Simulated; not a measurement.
# Structure of SnSO₄

SnSO₄ in the monoclinic space group P2₁/c, with a = 5.266 Å, b = 7.435 Å, c = 9.134 Å and β = 90.1°. The picture shows the structure after relaxing cell and atoms with r²SCAN.

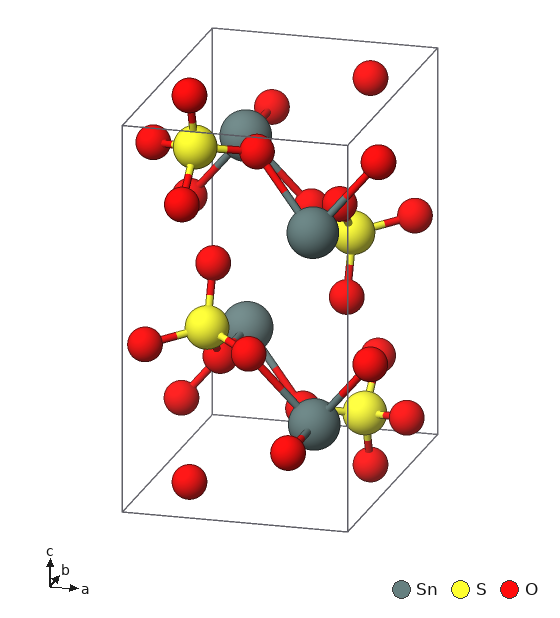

The frame is the conventional cell. Atoms beyond the cell are drawn where they complete the neighbours of those inside.

Each Sn has three O neighbours, 2.19–2.23 Å away. Around each S lie four O, at the corners of a tetrahedron, 1.46–1.50 Å away. No two SO₄ tetrahedra have an atom in common. The bonds drawn link the atoms into layers; none run from one layer to the next.

With 4 formula units in a cell of 357.6 Å³ the density is 3.99 g/cm³. The structure is taken as given: this run doesn't tell whether it is the form that the compound takes at room conditions.

Measured cost: 8.5 min on 4 threads of Arm Neoverse V2, shared host (cell relaxation, r2SCAN, SnSO4, 24 atoms, k-mesh 5×4×3, cutoff 500 eV).
